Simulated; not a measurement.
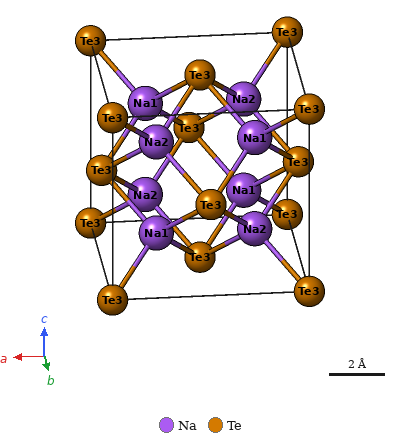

Figure 1. The structure as given in the input (ball-and-stick view of the cell 4 times as large as that of the calculation, set on its symmetry axes, seen at an oblique angle; atoms are numbered from 1 in the order of the input). An atom can appear more than once, as a periodic image.

Molecular dynamics of Na₂Te (part 1 of 2)

- system: Na₂Te (Fm-3m, 3 atoms in the cell)
- method: DFT, LDA, PAW with the program's default frozen-core files, scalar-relativistic, no spin polarisation

The structure derives from an entry of the Crystallography Open Database. It belongs to a series of runs on one base structure; here: 20 steps of 3.0 fs from 300 K. Figures and captions count atoms from 1; the log counts them from 0 in places.

Input:
```yaml
crystal:
  lattice:
    - [0.0, 3.657, 3.657]
    - [3.657, 0.0, 3.657]
    - [3.657, 3.657, 0.0]
  atoms:
    - { symbol: Na, position: [0.25, 0.25, 0.25] }
    - { symbol: Na, position: [0.75, 0.75, 0.75] }
    - { symbol: Te, position: [0.0, 0.0, 0.0] }
kpoints:
  mp_grid: { grid: [5, 5, 5] }
scf:
  occupations: { method: fermi_dirac, width: 0.08 }
hamiltonian:
  xc: lda
  pseudopotentials: { kind: paw }
output:
  forces: true
  stress: true
md:
  timestep: 3.0
  n_steps: 20
  ensemble: nve
  temperature: 300
  initial_velocities: maxwell_boltzmann
  seed: 249224
```

Run on 2 threads of Arm Neoverse V1, 24 GiB of memory available, shared host.

Run as:
```bash
dft run input.yaml --threads 2 --pin off --max-ram 6144MiB --backend cpu --events-out ev --progress --plain --runs-dir out
```

What the program printed:
```
Warning: md: disabling space-group detection — thermal motion breaks the input geometry's symmetry, so no spatial operation reduces the k-mesh or symmetrises the density; time reversal is kept, so that k and −k are solved as one point where they differ and the mesh holds both, and exact exchange and, on two spinor components, a DFT+U term hold to it where the run has them: on two components no moment then forms, and a state that bears one, which a typed moment (crystal.atoms[].spin; refused beside efield: under a hybrid functional) reaches, can lie lower, under hf by electronvolts; crystal.symmetry.detect: false (a key that needs symmetry detection or time reversal refuses this as the deck is read) with time_reversal: false beside it drops time reversal too
Warning: output.stress: scf.convergence.dr2_threshold = 3e-9 eV (the default of an md: trajectory) is looser than the 3e-10 eV advised for a printed stress (1e-10 eV for each atom of the cell: 3). What an SCF threshold leaves in a stress goes as its square root, and in the free energy as the threshold itself, and one threshold admits the most on a small cell: of the crystals measured, under no hybrid functional and no lock of the moments, on runs that ended without the residual-converged pass, on stresses that held no estimate of that error, the worst erred by over 100 MPa in a component at 1e-7 eV an atom and by under 5 at 1e-10. Set scf.convergence.dr2_threshold to 3e-10 eV or tighter. The threshold is an SCF's pass mark: one that does not reach it within its budget of iterations ends unconverged, or closes short of it on a stop that the run arms, and scf.convergence.dr2_threshold's page says what that costs each kind of run
Engine: dft, aarch64-unknown-linux-gnu
Pseudopotentials: kind: paw
Pseudopotential: Na, paw, valence charge 9, recommended cutoff 420 eV (normal), Na.paw
Pseudopotential: Te, paw, valence charge 16, recommended cutoff 420 eV (normal), Te.paw
Functional definition: SPW92
  exchange = slater_x
  correlation = pw_c
Crystal: 3 atoms, lattice volume = 97.815 Å³
Basis set: ecut = 420 eV, 1917 PW (Γ)
Bands: 21, of which v1, the nominal top of the filled ones, is band 17 counted from 1 (16 counted from 0)
Symmetry: 1 space group operations
k-points: 63 of 125 (time reversal used)
Non-local potential: Na, projectors of the file, l = 0: 3, l = 1: 2, l = 2: 1
Non-local potential: Te, projectors of the file, l = 0: 2, l = 1: 2, l = 2: 2, l = 3: 2
PAW form: soft (Blöchl's): semilocal exchange-correlation on the pseudo side does not see the compensation charge
PAW frozen core: Na, regenerated for the run's functional, and the local potential with it (the file was generated under x = pbe(κ = 0.804, μ = 0.2195149727645171), c = pbe(β = 0.06672455060314922))
PAW frozen core: Te, regenerated for the run's functional, and the local potential with it (the file was generated under x = pbe(κ = 0.804, μ = 0.2195149727645171), c = pbe(β = 0.06672455060314922))
PAW one-centre angular grid: Na, 110 points (default); XC on 64 Gauss nodes
PAW one-centre angular grid: Te, 590 points (default); XC on 64 Gauss nodes
Initial density: superposition of atomic densities (neutral atoms: chi_scale 0, normalization atom), corrected by the library's trained network
Initial wavefunctions: pseudopotential atomic-orbital guess
Functional: x = slater, c = lda
SCF iter   1: F=—  HF=-9763.164342 eV  |F-HF|=—  |Δ(HF+E_count)|=         —  Δρ=5.54e-3  dr2=1.38e-2  ethr=1.77e-3  ⟨swp⟩=6.0  Hψ=6259  notcnv=0
preconditioner: auto → none  [insulator: Δε(μ)=1.822 eV  Ē_g=7.982 eV  σ=0.080 eV  W_gap=1.00  n_scr=14 (ndim 8)  ℏωp=10.6 eV  f_vac=0.164  D(μ)=0.00/eV (n_scr^D=0)  ε∞_Penn≈2.8]
SCF iter   2: F=—  HF=-9763.154384 eV  |F-HF|=—  |Δ(HF+E_count)|=   9.96e-3  Δρ=1.58e-3  dr2=1.22e-3  ethr=4.07e-5  ⟨swp⟩=2.0  Hψ=2868  notcnv=0
SCF iter   3: F=—  HF=-9763.154148 eV  |F-HF|=—  |Δ(HF+E_count)|=   2.36e-4  Δρ=4.36e-4  dr2=1.11e-4  ethr=3.59e-6  ⟨swp⟩=2.0  Hψ=2167  notcnv=0
SCF iter   4: F=—  HF=-9763.154142 eV  |F-HF|=—  |Δ(HF+E_count)|=   5.32e-6  Δρ=6.35e-5  dr2=9.73e-6  ethr=3.26e-7  ⟨swp⟩=2.0  Hψ=1573  notcnv=0
SCF iter   5: F=—  HF=-9763.154139 eV  |F-HF|=—  |Δ(HF+E_count)|=   3.27e-6  Δρ=7.20e-6  dr2=3.14e-8  ethr=2.86e-8  ⟨swp⟩=2.0  Hψ=2268  notcnv=0
SCF iter   6: F=—  HF=-9763.154139 eV  |F-HF|=—  |Δ(HF+E_count)|=   2.83e-7  Δρ=1.78e-6  dr2=1.41e-9  ethr=8.82e-12  ⟨swp⟩=5.0  Hψ=5028  notcnv=0
SCF iter   7: F=-9763.154139 eV  HF=-9763.154139 eV  |F-HF|=3.64e-12  |Δ(HF+E_count)|=  9.86e-10  Δρ=1.02e-7  dr2=1.04e-11  ethr=4.15e-12  ⟨swp⟩=3.0  Hψ=4191  notcnv=0
SCF 1 converged in 7 iterations: F = -9763.154139 eV  dr2 = 1.04e-11
  greatest PAW one-centre occupation: 0.999 electrons in one spin orbital (limit 2), on the Na atom at site 0 (counted from 0), in its partial waves of l = 0
md step     0: t =     0.00 fs  T =   300.0 K  F+E_penalty+E_count = -9763.15413881 eV  E_kin = 0.077556 eV  conserved = -9763.07658281 eV  P_inst = -1.4746 GPa  (7 SCF iters)
Initial density: handed on by an earlier stage of this run
Initial wavefunctions: those handed on with the density
iter 1 solved again at ethr=1.35e-6 eV; its pass at ethr=3.10e-3 eV (dr2=4.61e-4 eV) is discarded
SCF iter   1: F=—  HF=-9763.153937 eV  |F-HF|=—  |Δ(HF+E_count)|=         —  Δρ=8.48e-4  dr2=4.86e-4  ethr=1.35e-6  ⟨swp⟩=2.9  Hψ=8183  notcnv=0
preconditioner: auto → none  [insulator: Δε(μ)=1.822 eV  Ē_g=7.995 eV  σ=0.080 eV  W_gap=1.00  n_scr=14 (ndim 8)  ℏωp=10.6 eV  f_vac=0.155  D(μ)=0.00/eV (n_scr^D=0)  ε∞_Penn≈2.8]
SCF iter   2: F=—  HF=-9763.153717 eV  |F-HF|=—  |Δ(HF+E_count)|=   2.19e-4  Δρ=3.53e-4  dr2=6.77e-5  ethr=1.35e-6  ⟨swp⟩=2.5  Hψ=1988  notcnv=0
SCF iter   3: F=—  HF=-9763.153688 eV  |F-HF|=—  |Δ(HF+E_count)|=   2.99e-5  Δρ=3.98e-5  dr2=1.09e-6  ethr=1.99e-7  ⟨swp⟩=2.0  Hψ=1865  notcnv=0
SCF iter   4: F=—  HF=-9763.153689 eV  |F-HF|=—  |Δ(HF+E_count)|=   1.10e-6  Δρ=1.33e-5  dr2=1.84e-7  ethr=3.20e-9  ⟨swp⟩=2.0  Hψ=2268  notcnv=0
SCF iter   5: F=—  HF=-9763.153689 eV  |F-HF|=—  |Δ(HF+E_count)|=   2.49e-8  Δρ=3.87e-6  dr2=1.31e-8  ethr=5.42e-10  ⟨swp⟩=2.0  Hψ=2268  notcnv=0
SCF iter   6: F=-9763.153689 eV  HF=-9763.153689 eV  |F-HF|=5.46e-11  |Δ(HF+E_count)|=   1.20e-9  Δρ=6.61e-7  dr2=3.84e-10  ethr=8.82e-12  ⟨swp⟩=5.0  Hψ=4570  notcnv=0
SCF 2 converged in 6 iterations: F = -9763.153689 eV  dr2 = 3.84e-10
md step     1: t =     3.00 fs  T =   298.3 K  F+E_penalty+E_count = -9763.15368865 eV  E_kin = 0.077106 eV  conserved = -9763.07658258 eV  P_inst = -1.4733 GPa  (6 SCF iters)
[... from here on the SCF iterations and repeated set-up lines of each step are left out, up to the last step ...]
SCF 3 converged in 6 iterations: F = -9763.152345 eV  dr2 = 4.72e-10
md step     2: t =     6.00 fs  T =   293.1 K  F+E_penalty+E_count = -9763.15234544 eV  E_kin = 0.075764 eV  conserved = -9763.07658110 eV  P_inst = -1.4691 GPa  (6 SCF iters)
SCF 4 converged in 6 iterations: F = -9763.150136 eV  dr2 = 1.00e-9
md step     3: t =     9.00 fs  T =   284.5 K  F+E_penalty+E_count = -9763.15013570 eV  E_kin = 0.073557 eV  conserved = -9763.07657832 eV  P_inst = -1.4623 GPa  (6 SCF iters)
SCF 5 converged in 6 iterations: F = -9763.147107 eV  dr2 = 2.88e-10
md step     4: t =    12.00 fs  T =   272.8 K  F+E_penalty+E_count = -9763.14710665 eV  E_kin = 0.070532 eV  conserved = -9763.07657430 eV  P_inst = -1.4530 GPa  (6 SCF iters)
SCF 6 converged in 4 iterations: F = -9763.143326 eV  dr2 = 2.02e-10
md step     5: t =    15.00 fs  T =   258.2 K  F+E_penalty+E_count = -9763.14332570 eV  E_kin = 0.066757 eV  conserved = -9763.07656905 eV  P_inst = -1.4413 GPa  (4 SCF iters)
SCF 7 converged in 2 iterations: F = -9763.138879 eV  dr2 = 1.42e-10
md step     6: t =    18.00 fs  T =   241.1 K  F+E_penalty+E_count = -9763.13887945 eV  E_kin = 0.062317 eV  conserved = -9763.07656264 eV  P_inst = -1.4276 GPa  (2 SCF iters)
SCF 8 converged in 2 iterations: F = -9763.133872 eV  dr2 = 7.99e-10
md step     7: t =    21.00 fs  T =   221.7 K  F+E_penalty+E_count = -9763.13387218 eV  E_kin = 0.057317 eV  conserved = -9763.07655523 eV  P_inst = -1.4122 GPa  (2 SCF iters)
SCF 9 converged in 2 iterations: F = -9763.128424 eV  dr2 = 2.13e-9
md step     8: t =    24.00 fs  T =   200.7 K  F+E_penalty+E_count = -9763.12842386 eV  E_kin = 0.051877 eV  conserved = -9763.07654699 eV  P_inst = -1.3953 GPa  (2 SCF iters)
SCF 10 converged in 3 iterations: F = -9763.122668 eV  dr2 = 1.76e-10
md step     9: t =    27.00 fs  T =   178.4 K  F+E_penalty+E_count = -9763.12266759 eV  E_kin = 0.046129 eV  conserved = -9763.07653811 eV  P_inst = -1.3775 GPa  (3 SCF iters)
SCF 11 converged in 6 iterations: F = -9763.116746 eV  dr2 = 1.93e-10
md step    10: t =    30.00 fs  T =   155.6 K  F+E_penalty+E_count = -9763.11674647 eV  E_kin = 0.040218 eV  conserved = -9763.07652884 eV  P_inst = -1.3591 GPa  (6 SCF iters)
SCF 12 converged in 3 iterations: F = -9763.110810 eV  dr2 = 6.79e-10
md step    11: t =    33.00 fs  T =   132.6 K  F+E_penalty+E_count = -9763.11081001 eV  E_kin = 0.034291 eV  conserved = -9763.07651943 eV  P_inst = -1.3406 GPa  (3 SCF iters)
SCF 13 converged in 2 iterations: F = -9763.105010 eV  dr2 = 1.80e-9
md step    12: t =    36.00 fs  T =   110.2 K  F+E_penalty+E_count = -9763.10501004 eV  E_kin = 0.028500 eV  conserved = -9763.07651011 eV  P_inst = -1.3224 GPa  (2 SCF iters)
SCF 14 converged in 2 iterations: F = -9763.099496 eV  dr2 = 2.53e-9
md step    13: t =    39.00 fs  T =    88.9 K  F+E_penalty+E_count = -9763.09949630 eV  E_kin = 0.022995 eV  conserved = -9763.07650118 eV  P_inst = -1.3049 GPa  (2 SCF iters)
SCF 15 converged in 2 iterations: F = -9763.094412 eV  dr2 = 1.70e-9
md step    14: t =    42.00 fs  T =    69.3 K  F+E_penalty+E_count = -9763.09441182 eV  E_kin = 0.017919 eV  conserved = -9763.07649297 eV  P_inst = -1.2886 GPa  (2 SCF iters)
SCF 16 converged in 2 iterations: F = -9763.089888 eV  dr2 = 1.33e-9
md step    15: t =    45.00 fs  T =    51.8 K  F+E_penalty+E_count = -9763.08988834 eV  E_kin = 0.013403 eV  conserved = -9763.07648573 eV  P_inst = -1.2739 GPa  (2 SCF iters)
SCF 17 converged in 2 iterations: F = -9763.086042 eV  dr2 = 7.59e-10
md step    16: t =    48.00 fs  T =    37.0 K  F+E_penalty+E_count = -9763.08604188 eV  E_kin = 0.009562 eV  conserved = -9763.07647972 eV  P_inst = -1.2610 GPa  (2 SCF iters)
SCF 18 converged in 2 iterations: F = -9763.082969 eV  dr2 = 7.88e-10
md step    17: t =    51.00 fs  T =    25.1 K  F+E_penalty+E_count = -9763.08296884 eV  E_kin = 0.006494 eV  conserved = -9763.07647513 eV  P_inst = -1.2503 GPa  (2 SCF iters)
SCF 19 converged in 2 iterations: F = -9763.080743 eV  dr2 = 7.62e-10
md step    18: t =    54.00 fs  T =    16.5 K  F+E_penalty+E_count = -9763.08074267 eV  E_kin = 0.004271 eV  conserved = -9763.07647212 eV  P_inst = -1.2421 GPa  (2 SCF iters)
SCF 20 converged in 2 iterations: F = -9763.079411 eV  dr2 = 6.37e-10
md step    19: t =    57.00 fs  T =    11.4 K  F+E_penalty+E_count = -9763.07941148 eV  E_kin = 0.002941 eV  conserved = -9763.07647079 eV  P_inst = -1.2363 GPa  (2 SCF iters)
iter 1 solved again at ethr=6.70e-9 eV; its pass at ethr=3.10e-3 eV (dr2=2.28e-6 eV) is discarded
SCF iter   1: F=—  HF=-9763.079004 eV  |F-HF|=—  |Δ(HF+E_count)|=         —  Δρ=1.49e-4  dr2=1.46e-5  ethr=6.70e-9  ⟨swp⟩=4.0  Hψ=8405  notcnv=0
eigensolver tolerance schedule calibrated: the retry pair's looser diagonalisation under-reported the residual by θ = 0.84 (0.15/decade); ethr = c·dr2/N_el runs at the constant in force after the calibration composes with the one it found (an armed cap, an earlier calibration), c = 4.5e-2
preconditioner: auto → none  [insulator: Δε(μ)=1.743 eV  Ē_g=7.991 eV  σ=0.080 eV  W_gap=1.00  n_scr=14 (ndim 8)  ℏωp=10.6 eV  f_vac=0.155  D(μ)=0.00/eV (n_scr^D=0)  ε∞_Penn≈2.8]
SCF iter   2: F=—  HF=-9763.078998 eV  |F-HF|=—  |Δ(HF+E_count)|=   6.48e-6  Δρ=6.16e-5  dr2=2.09e-6  ethr=6.70e-9  ⟨swp⟩=2.0  Hψ=1953  notcnv=0
SCF iter   3: F=—  HF=-9763.078997 eV  |F-HF|=—  |Δ(HF+E_count)|=   9.32e-7  Δρ=7.55e-6  dr2=5.02e-8  ethr=2.77e-9  ⟨swp⟩=2.1  Hψ=2009  notcnv=0
SCF iter   4: F=—  HF=-9763.078997 eV  |F-HF|=—  |Δ(HF+E_count)|=   1.04e-8  Δρ=2.33e-6  dr2=3.79e-9  ethr=3.97e-12  ⟨swp⟩=5.8  Hψ=5021  notcnv=0
SCF iter   5: F=-9763.078997 eV  HF=-9763.078997 eV  |F-HF|=1.09e-10  |Δ(HF+E_count)|=  8.35e-10  Δρ=5.73e-7  dr2=1.64e-10  ethr=3.97e-12  ⟨swp⟩=4.7  Hψ=4047  notcnv=0
SCF 21 converged in 5 iterations: F = -9763.078997 eV  dr2 = 1.64e-10
md step    20: t =    60.00 fs  T =     9.8 K  F+E_penalty+E_count = -9763.07899664 eV  E_kin = 0.002525 eV  conserved = -9763.07647116 eV  P_inst = -1.2333 GPa  (5 SCF iters)
```

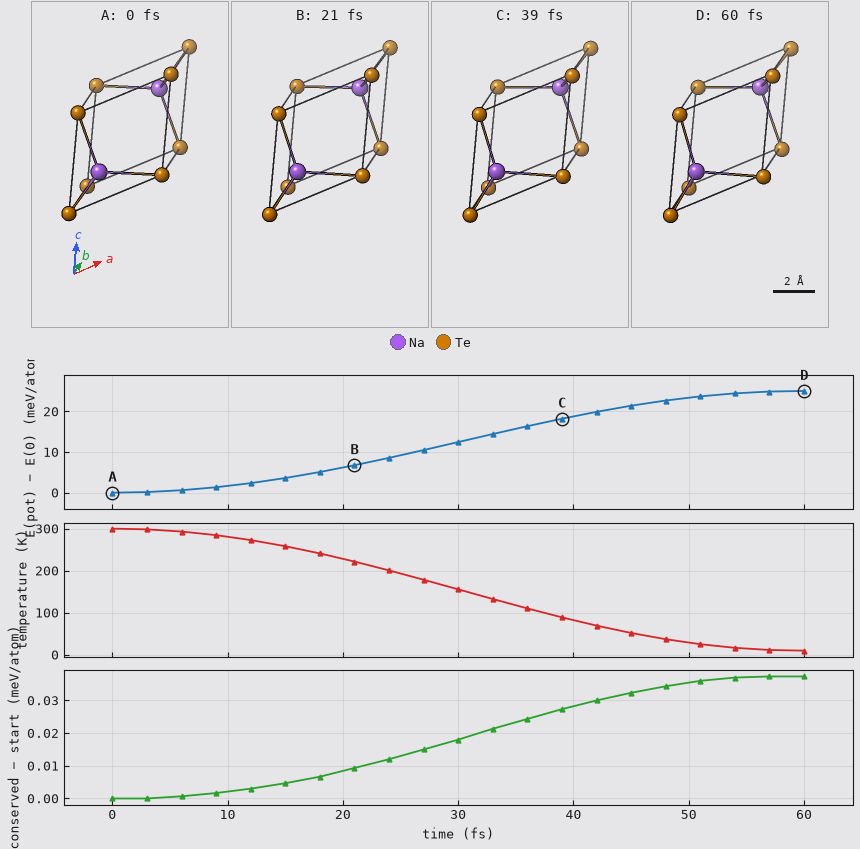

Figure 2. Frames of the molecular dynamics (ball-and-stick, reduced simulation cell, seen slightly off an axis) above the curves, on which the letters mark them. The trajectory kept here has 21 frames over 60 fs. The temperature starts at 300 K, ranges from 10 to 300 K and averages 64 K over the second half. The potential energy ends 25.0 meV/atom above its first value. The conserved quantity stays within 0.037 meV/atom. With the common drift removed, the root-mean-square displacement is 0.15 Å.

```
SCF converged after 5 iterations
Free energy (F): -9763.078997 eV
Harris-Foulkes:  -9763.078997 eV  (|F-HF|=1.09e-10)
Internal energy: -9763.078995 eV  (E = F + TS)
E sigma→0 (E₀):  -9763.078996 eV
Entropy (-TS):   -0.000002 eV (-0.001 meV/atom)
Fermi energy:    3.524183 eV
--- Per-component energies (eV) ---
  E_band       = -762.055296
  E_kinetic    = 423.576134
  E_local      = -4371.874531  (includes V_loc(G=0)·N_el)
  E_nonlocal   = -70.916832
  E_hartree    = 1963.024535
  E_xc         = -200.234102
  E_vxc        = -204.309424  (∫ρ·V_xc dr)
  E_paw        = -5000.107186  (= ΣΔE_a)
  E_vpaw       = -464.579680  (= ΣTr[D̂ρ^β])
  E_aug_tail   = -0.000209  (compensation charges beyond the density's cutoff)
  E_ewald      = -2507.507246
  E_core_change = 0.960441  (= ΣΔE_core)
  E_smearing   = -0.000002  (= −TS)
  E_closure    = 0.000000  (closes the sum)
  Σ components = -9763.078997   (vs F -9763.078997, Δ=0.00e0)
--- Forces (eV/Å), atoms counted from 1 ---
  atom   1  Na    -0.04463490    -0.03302612     0.38080233
  atom   2  Na    -0.19818815    -0.11272715    -0.15732515
  atom   3  Te     0.24282585     0.14575772    -0.22347112
  max |Σ_I F_I| component: 6.06e-6 eV/Å
--- Stress (GPa, compression-positive) ---
       -1.284524       0.518927      -0.053450
        0.518927      -1.226929       0.078091
       -0.053450       0.078091      -1.200744
  P = ⅓ Tr σ = -1.2374 GPa (-12.374 kbar)
--- MD trajectory: 20 steps, t = 0.0 → 60.0 fs ---
  final state: T = 9.8 K   F+E_penalty+E_count = -9763.07899664 eV   E_kin = 0.002525 eV
  conserved energy: peak-to-peak 1.120e-4 eV (3.734e-5 eV/atom) over 60.0 fs
```

The run behind this (3 atoms in its input) took 76 s of wall time on 2 threads of Arm Neoverse V1. The machine was shared, so the time is rough. The program was a development build.
